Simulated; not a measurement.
# How the valence spectrum of IrO₂ changes with photon energy

IrO₂, tetragonal, space group P4₂/mnm (No. 136), with a = 4.505 Å and c = 3.159 Å. Calculated with the PBE+U functional (a plane-wave cutoff of 420 eV and 6 × 6 × 8 k-points); the density of states was taken on 10 × 10 × 14 k-points. An effective U acts on Ir d (2 eV). Each shell's density of states is weighted with its atomic cross section and its angular factor (linearly polarised light, analyser at 30°) and broadened (Gaussian of 0.2 eV, Lorentzian of 0.1 eV growing by 0.03 eV per eV of depth).

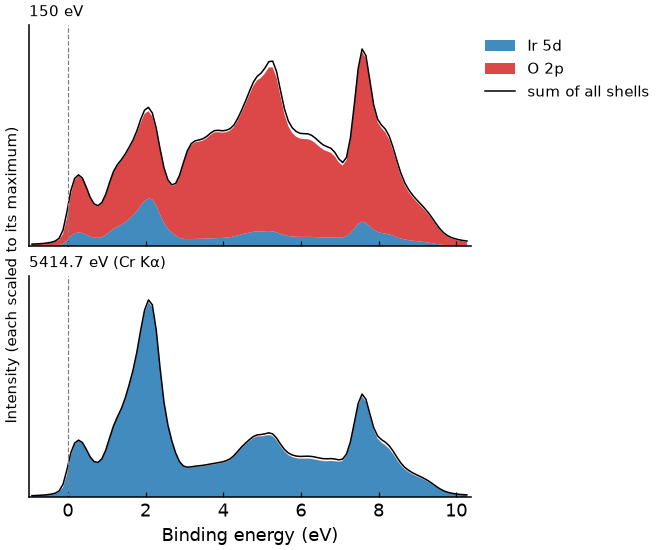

At 150 eV the plotted intensity is mainly O 2p (84 %) with Ir 5d (13 %). At 5414.7 eV the plotted intensity is nearly all Ir 5d (97 %). The share of Ir 5d grows the most on going to the higher photon energy. Between 150 and 5414.7 eV the cross section per electron falls by a factor of 220000 for O 2p and of 200 for Ir 5d. Another strong line lies outside the plot: O 2s at 19.2 eV (with 150 eV photons).

The levels are Kohn–Sham ones, so measured peaks can lie elsewhere, and satellites and background are missing. Spin–orbit coupling is left out; with Ir it would split and shift some states.

Measured cost: 2.3 min on 2 threads of Arm Neoverse V2, shared host (SCF, bands and DOS, PBE+U, spin-polarised, IrO2, 6 atoms, k-mesh 6×6×8, cutoff 420 eV, dense mesh 10×10×14).
